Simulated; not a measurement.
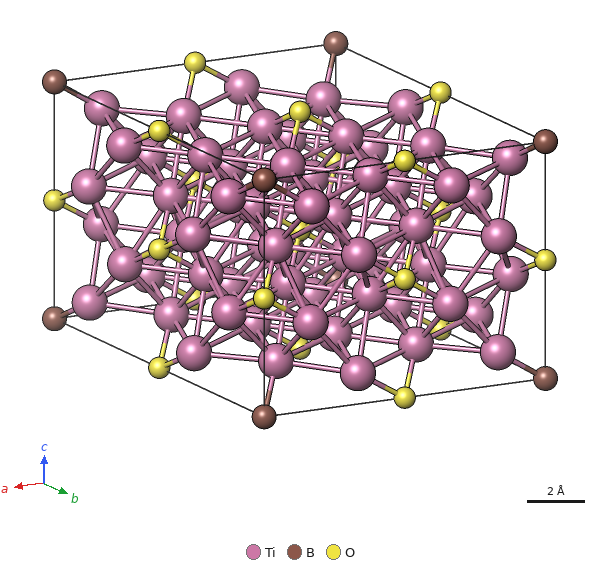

Fig. 1: The input geometry (ball-and-stick view of the cell of the calculation, seen at an oblique angle). An atom can appear more than once, as a periodic image. Near neighbours in the periodic cell (some may lie outside the picture): Ti has 1 B at 2.17 Å and 12 Ti at 2.80 to 3.15 Å; Ti has 1 O at 2.07 to 2.11 Å and 12 Ti at 2.80 to 3.06 Å; B has 6 Ti at 2.17 Å; O has 6 Ti at 2.07 to 2.11 Å.

# Single-point calculation, with input and output: Ti$_{48}$BO$_{7}$ (part 1 of 2)

Ti$_{48}$BO$_{7}$ (defect cell, 56 atoms in the cell), computed with DFT PBE, scalar-relativistic, plane waves, PAW, spin-polarised.

The structure derives from an entry of the Crystallography Open Database.

## Log
```
Warning: checkpoint.read: spin seed differs: saved 0a313416d70e…, current e7c006fae93b…; the loaded state replaces the seed-built initial guess (but the starting_ns of a DFT+U solve that opens without the state's occupation matrices), so the run may converge into the producing seed's basin, or, where the symmetry group that follows from this deck's starting moments and starting_ns does not hold the saved magnetisation, lose that magnetisation at its first build. Where atoms have moved since the state was saved, this difference can also decide whether moments are moved with them. A self-consistent run of this deck without the state starts from its starting moments and, under a DFT+U term, its starting_ns
scf.n_extra_bands = 20 over 311 filled bands (N_el = 621.0): the run solves 331 bands
Engine: dft, aarch64-unknown-linux-gnu
Pseudopotentials: kind: paw
Pseudopotential: Ti, paw, valence charge 12, recommended cutoff 420 eV (normal), Ti.paw
Pseudopotential: B, paw, valence charge 3, recommended cutoff 420 eV (normal), B.paw
Pseudopotential: O, paw, valence charge 6, recommended cutoff 420 eV (normal), O.paw
Functional definition: PBE
  parameter kappa = 0.804
  parameter beta = 0.06672455060314922
  exchange = pbe_x(kappa = kappa, mu = beta*pi^2/3)
  correlation = pbe_c(beta = beta)
Crystal: 56 atoms, lattice volume = 864.239 Å³
Basis set: ecut = 420 eV, 16855 PW (Γ), exchange–correlation on 144×144×128 points (8 copies of the dense FFT grid, shifted against one another)
Bands: 331, of which v1, the nominal top of the filled ones, is band 311 counted from 1 (310 counted from 0)
Symmetry: 1 space group operations
Space group: P1 (ITA 1), of the structure as read, at distance tolerance 9.5e-5 Å
k-points: 5 of 9 (time reversal used)
Non-local potential: Ti, projectors of the file, l = 0: 3, l = 1: 2, l = 2: 3, l = 3: 1
Non-local potential: B, projectors of the file, l = 0: 2, l = 1: 2, l = 2: 1
Non-local potential: O, projectors of the file, l = 0: 2, l = 1: 2, l = 2: 1
PAW form: soft (Blöchl's): semilocal exchange-correlation on the pseudo side does not see the compensation charge
PAW one-centre angular grid: Ti, 590 points (default); XC on 64 Gauss nodes
PAW one-centre angular grid: B, 110 points (default); XC on 64 Gauss nodes
PAW one-centre angular grid: O, 110 points (default); XC on 64 Gauss nodes
Initial density: read from a saved state, or passed on in memory by an earlier SCF of this step, an earlier step, the calling program or the single point that the run made first
Stability of the state it starts from, as read at its close in the collinear treatment: not read negative (Ritz values of 1 − χ₀K, real part plus size of imaginary part, from 0.19 to 0.62, by its mixing steps under no symmetry); its run was given moments
Initial wavefunctions: pseudopotential atomic-orbital guess
Functional: x = pbe(κ = 0.804, μ = 0.2195149727645171), c = pbe(β = 0.06672455060314922)
iter 1 solved again at ethr=2.28e-8 eV; its pass at ethr=3.10e-3 eV (dr2=1.42e-4 eV) is discarded
SCF iter   1: F=—  HF=-124133.635358 eV  |F-HF|=—  |Δ(HF+E_count)|=         —  Δρ=4.31e-7 (↑3.01e-7 ↓4.31e-7)  dr2=1.71e-8  dr2_m=3.27e-10  M=-0.001 μB ∫|m|=0.001 μB  β_m=0.30  ethr=2.28e-8  ⟨swp⟩=4.2  Hψ=23418  notcnv=0
preconditioner: auto → Kerker (q_TF=auto, 2.582 Å⁻¹)  [metal: Δε(μ)=0.034 eV  Ē_g=2.901 eV  σ=0.050 eV  W_gap=0.37  n_scr=252 (ndim 8)  ℏωp=18.9 eV  f_vac=0.000  D(μ)=74.85/eV (n_scr^D=898)]
spin=Collinear: Kerker preconditioning applied to the charge; magnetization (m = ρ↑ − ρ↓) channel mixes plain (no charge-response kernel on spin).
SCF iter   2: F=—  HF=-124133.636042 eV  |F-HF|=—  |Δ(HF+E_count)|=   6.85e-4  Δρ=2.63e-7 (↑2.63e-7 ↓1.99e-7)  dr2=9.62e-10  dr2_m=2.95e-10  M=-0.001 μB ∫|m|=0.001 μB  β_m=0.30  ethr=2.75e-12  ⟨swp⟩=6.8  Hψ=10406  notcnv=0
SCF iter   3: F=-124133.636042 eV  HF=-124133.636042 eV  |F-HF|=4.37e-10  |Δ(HF+E_count)|=  7.28e-11  Δρ=2.03e-7 (↑2.03e-7 ↓1.89e-7)  dr2=8.11e-10  dr2_m=2.65e-10  M=-0.001 μB ∫|m|=0.001 μB  ethr=1.00e-12  ⟨swp⟩=1.0  Hψ=6685  notcnv=0
SCF 1 converged in 3 iterations: F = -124133.636042 eV  dr2 = 8.11e-10
  greatest PAW one-centre occupation: 0.999 electrons in one spin orbital (limit 2), on the Ti atom at site 0 (counted from 0), in its partial waves of l = 0
NSCF: frozen V_eff on 5 k-points
SCF converged after 3 iterations
Stability not told: the check came to no verdict; the value that it reports is 1.5e-1 (residual 8.3e-8): no lower mode is shown, and none is ruled out
Magnetization: -0.0009 μB (310.4996 up, 310.5004 down)
Absolute magnetization: 0.0009 μB (∫|ρ↑−ρ↓|, with the PAW one-centre terms)
Spin contamination: 0.0000 ħ² per cell (⟨S²⟩ above its minimum at these occupations)
Per-site moments (μB) at R_I (Å): [(-6.104997296132197e-6, 0.896822032880413), (-4.166023406948626e-6, 0.8597181327308577), (-1.4461434099260545e-5, 0.8609510126597721), (-1.3726902419947696e-5, 0.8687794424006072), (-5.954475482366311e-6, 0.8709291041447276), (-4.042196500848961e-6, 0.8530383367523352), (-1.420088116858851e-5, 0.8611821664168634), (-1.3423875347588386e-5, 0.8688672339039277), (-6.127389615144651e-6, 0.8963777680877781), (-4.225607532700736e-6, 0.8597422695058079), (-5.617833176142684e-6, 0.8712561398436368), (-3.955224308309569e-6, 0.8530072905434435), (-1.4314171388507623e-5, 0.8611340386374366), (-1.3411292836474561e-5, 0.8685141456771991), (-1.4086500249520219e-5, 0.8611576393712255), (-1.332946800942315e-5, 0.8686290331373988), (-5.366452884857404e-6, 0.8714248594954507), (-3.6977519460507584e-6, 0.8527749717914018), (-1.4498126304677189e-5, 0.8612832899421324), (-1.3440346494944392e-5, 0.8682910335880045), (-1.4526631013932927e-5, 0.8612124159446579), (-1.3679914433822435e-5, 0.8682224263584619), (-5.99540478546935e-6, 0.8962718783105411), (-4.100678072787095e-6, 0.8596724964223881), (-3.927448770309888e-6, 0.8532549175746181), (-5.616677884348358e-6, 0.8713036386877969), (-4.41512014928264e-6, 0.8596307380481502), (-6.05991076394268e-6, 0.8968679843289353), (-1.3284492552124933e-5, 0.8686539998517355), (-1.3947434233009187e-5, 0.8610093318170192), (-1.3423568130111507e-5, 0.8685165166167574), (-1.4296949504211962e-5, 0.8610317024512038), (-3.841459333997717e-6, 0.8532376035836894), (-5.974927465708786e-6, 0.8711157518974502), (-1.3406932208092669e-5, 0.8687843982741683), (-1.4153415353700074e-5, 0.8610490936970502), (-4.043468470991848e-6, 0.8598135217033364), (-5.98298541882065e-6, 0.8961513969783849), (-1.3495061076677038e-5, 0.8686278375619599), (-1.4349842478495547e-5, 0.8609613111266183), (-4.170821900634481e-6, 0.8596642932003795), (-5.976882702921673e-6, 0.8969488039663287), (-1.3727398849634866e-5, 0.8682979526265994), (-1.4563708344773248e-5, 0.8610846816283234), (-1.3756889344529469e-5, 0.8681613480117891), (-1.4705807168967093e-5, 0.8612885873464831), (-3.7959259447661405e-6, 0.8525566339521109), (-5.5801197103239535e-6, 0.8714781980935101), (-9.430815878966375e-7, 0.8961513969783849), (-2.265366464443558e-7, 0.8596307380481502), (2.1257414968188637e-7, 0.8609510126597721), (2.632579446231146e-7, 0.8530072905434435), (2.292201212876276e-7, 0.8610317024512038), (2.5175696086110974e-7, 0.8530383367523352), (1.9559855213694884e-7, 0.8610093318170192), (2.370688819252462e-7, 0.8525566339521109)]
Free energy (F): -124133.636042 eV
Harris-Foulkes:  -124133.636042 eV  (|F-HF|=4.37e-10)
Internal energy: -124133.542479 eV  (E = F + TS)
E sigma→0 (E₀):  -124133.589261 eV
Entropy (-TS):   -0.093563 eV (-1.671 meV/atom)
Fermi energy:    13.393942 eV
--- Per-component energies (eV) ---
  E_band       = -7404.176347
  E_kinetic    = 14364.352215
  E_local      = -41555.643215  (includes V_loc(G=0)·N_el)
  E_nonlocal   = 718.492123
  E_hartree    = 17038.276072
  E_xc         = -5238.284083
  E_vxc        = -6566.508410  (∫ρ·V_xc dr)
  E_paw        = -51462.481112  (= ΣΔE_a)
  E_vpaw       = -8441.442751  (= ΣTr[D̂ρ^β])
  E_aug_tail   = 0.022289  (compensation charges beyond the density's cutoff)
  E_ewald      = -57998.276768
  E_smearing   = -0.093563  (= −TS)
  E_closure    = 0.000000  (closes the sum)
  Σ components = -124133.636042   (vs F -124133.636042, Δ=0.00e0)
--- Forces (eV/Å), atoms counted from 1 ---
  atom   1  Ti    -0.00045269    -0.00168566    -0.02169482
  atom   2  Ti     0.02560981     0.00288720     0.04677520
  atom   3  Ti    -0.01140681     0.00078600     0.01301864
  atom   4  Ti    -0.00749926    -0.00853020    -0.00750708
  atom   5  Ti     0.02751958    -0.00121617     0.00150138
  atom   6  Ti     0.02738728     0.00222913    -0.01423856
  atom   7  Ti    -0.00789914    -0.00215545     0.00982721
  atom   8  Ti    -0.00924715     0.01016300    -0.00667355
  atom   9  Ti    -0.00120797    -0.00306830    -0.02487026
  atom  10  Ti    -0.01294373     0.01992380     0.04825856
  atom  11  Ti    -0.01227266     0.02295547    -0.00532009
  atom  12  Ti    -0.01168478     0.01902551    -0.01336362
  atom  13  Ti     0.00415317    -0.01634142     0.01596048
  atom  14  Ti    -0.00958492    -0.00737446    -0.00564585
  atom  15  Ti     0.00219528    -0.01521325     0.01097557
  atom  16  Ti     0.00747532    -0.00412051    -0.00702498
  atom  17  Ti    -0.00802304    -0.01938086    -0.00753944
  atom  18  Ti    -0.01190131    -0.02301364    -0.01471536
  atom  19  Ti     0.00823552     0.01528177     0.01330708
  atom  20  Ti    -0.01009543     0.00112381    -0.01023205
  atom  21  Ti     0.00227896     0.01802508     0.01005704
  atom  22  Ti     0.00289433    -0.00386391    -0.00956196
  atom  23  Ti     0.00147069     0.00033420    -0.03139254
  atom  24  Ti    -0.01482323    -0.02077161     0.03854877
  atom  25  Ti     0.00551895    -0.01524637     0.00952919
  atom  26  Ti     0.01606315    -0.01715279     0.00516142
  atom  27  Ti     0.01499784    -0.01725120    -0.04441109
  atom  28  Ti    -0.00302599     0.00732377     0.02968190
  atom  29  Ti    -0.00732078    -0.00047117     0.01042147
  atom  30  Ti    -0.00414265     0.00897752    -0.01460153
  atom  31  Ti     0.00519876     0.00907515     0.00455489
  atom  32  Ti    -0.00348714     0.00738634    -0.00863452
  atom  33  Ti    -0.01943163    -0.00182380     0.01322385
  atom  34  Ti    -0.02535387     0.00057135    -0.00205332
  atom  35  Ti     0.00639478    -0.00744392     0.01298987
  atom  36  Ti     0.01447724    -0.00208658    -0.01215380
  atom  37  Ti    -0.02315950     0.00044211    -0.04809950
  atom  38  Ti     0.00195252     0.00145255     0.02729861
  atom  39  Ti     0.00673572     0.00549854     0.00892589
  atom  40  Ti     0.00772109    -0.00232358    -0.01330526
  atom  41  Ti     0.01391768     0.02401256    -0.03810583
  atom  42  Ti    -0.00431842    -0.00234365     0.02725446
  atom  43  Ti    -0.01359852     0.00467641     0.00564678
  atom  44  Ti    -0.00225142    -0.00940428    -0.01735668
  atom  45  Ti     0.01270083    -0.01024307     0.00115911
  atom  46  Ti    -0.00349421    -0.01275214    -0.00985179
  atom  47  Ti     0.01517520     0.03111882     0.01406977
  atom  48  Ti     0.01222892     0.01627596     0.01054002
  atom  49  B      0.00345017    -0.00043537    -0.00175597
  atom  50  O     -0.00217196     0.00014668     0.00070749
  atom  51  O     -0.00194940     0.00033172    -0.00052823
  atom  52  O      0.00142267    -0.00232404    -0.00145578
  atom  53  O     -0.00383024     0.00019358     0.00029467
  atom  54  O     -0.00099960    -0.00148729    -0.00054581
  atom  55  O      0.00105049     0.00047313     0.00122608
  atom  56  O     -0.00064870    -0.00116733     0.00172449
  max |Σ_I F_I| component: 8.53e-7 eV/Å
--- Band table (eV; the first three rows and the last of 10) ---
  k-point 0 ↑: bands = ["-43.3149", "-43.2740", "-43.2694", "-43.2692", "-43.2581", "-43.2579", "-43.2518", "-43.2488", "-43.2371", "-43.2246", ... 121 levels left out ..., "-19.3773", "-19.3753", "-19.3751", "-19.3712", "-19.3712", "-19.3602", "-19.3581", "-19.3534", "-19.3534", "-19.3526", "-19.3524", "-19.3476", "-19.3466", "-19.3464", "-19.3353", "-19.3352", "-19.3349", "-19.3348", "-19.3347", "-19.3345", "-19.3251", "-19.3236", "-19.3233", "-19.3230", "-19.3228", "-19.3132", "-19.3130", "-19.3067", "-19.3058",
      "-19.3057", "-19.3037", "-19.2940", "-19.2940", "-19.2788", "-19.2787", "-19.2747", "-19.2686", "-19.2686", "-19.2550", "-19.2549", "-19.2476", "-19.2453", "-19.2448", "-19.2447", "-19.2098", "-19.2090", "-19.1946", "-19.1941", "-19.1893", "-19.1891", "-19.1797", "-19.1795", "-19.1605", "-19.1543", "-19.1538", "-19.1288", "-19.0844", "-19.0580", "-19.0577", "-19.0401", "-19.0396", "-7.1838", "-7.1065", "-7.0942", "-7.0934", "-7.0743", "-7.0684", "-7.0677", "6.2550",
      "6.3102", "6.3107", "6.3140", "6.4521", "6.4552", "6.4554", "6.4849", "6.4855", "6.4949", "6.5195", "6.5278", "6.5287", "6.5288", "6.5542", "6.5545", "6.5849", "6.5852", "6.6010", "6.6508", "6.6509", "6.7773", "8.4242", "9.8711", "9.9398", "9.9402", "10.0476", "10.2001", "10.2003", "10.2880", "10.5789", "10.8026", "10.8435", "10.8692", "10.8696", "10.8726", "10.8731", "11.0724", "11.0725", "11.1075", "11.1899",
      "11.2535", "11.2538", "11.4370", "11.4371", "11.4509", "11.4511", "11.4564", "11.5874", "11.7405", "11.8168", "11.8172", "11.9269", "11.9578", "12.0531", "12.0551", "12.0783", "12.0809", "12.0815", "12.1004", "12.1186", "12.1199", "12.1519", "12.1522", "12.2814", "12.2816", "12.3379", "12.3816", "12.4295", "12.4501", "12.4503", "12.4663", "12.4665", "12.4779", "12.5075", "12.5196", "12.5204", "12.5288", "12.5300", "12.5988", "12.6603",
      "12.6618", "12.6624", "12.6930", "12.7248", "12.7263", "12.8325", "12.8332", "12.8643", "12.8643", "12.8879", "12.8987", "12.8991", "12.9211", "12.9638", "13.0086", "13.0158", "13.0172", "13.0395", "13.0521", "13.0535", "13.0843", "13.0860", "13.1322", "13.1446", "13.1449", "13.2142", "13.2507", "13.2724", "13.2725", "13.3232", "13.3236", "13.3772", "13.3786", "13.4991", "13.5820", "13.7166", "13.7271", "13.7284", "13.7772", "13.7790",
      "13.8213", "13.8228", "13.9975", "14.0139", "14.0156", "14.1114", "14.1314", "14.1318", "14.1684", "14.1693", "14.1753"]
```

The run behind this (56 atoms in its input, 3 SCF iterations) took 20 min of wall time on 8 threads of Arm Neoverse V1, with a peak memory of 13 GiB. Command: `dft run input.yaml --threads 8 --pin off --max-ram 16384MiB --backend cpu --events-out ev --progress --plain --runs-dir out`. The host was shared, so the time is rough. The program was a development build.
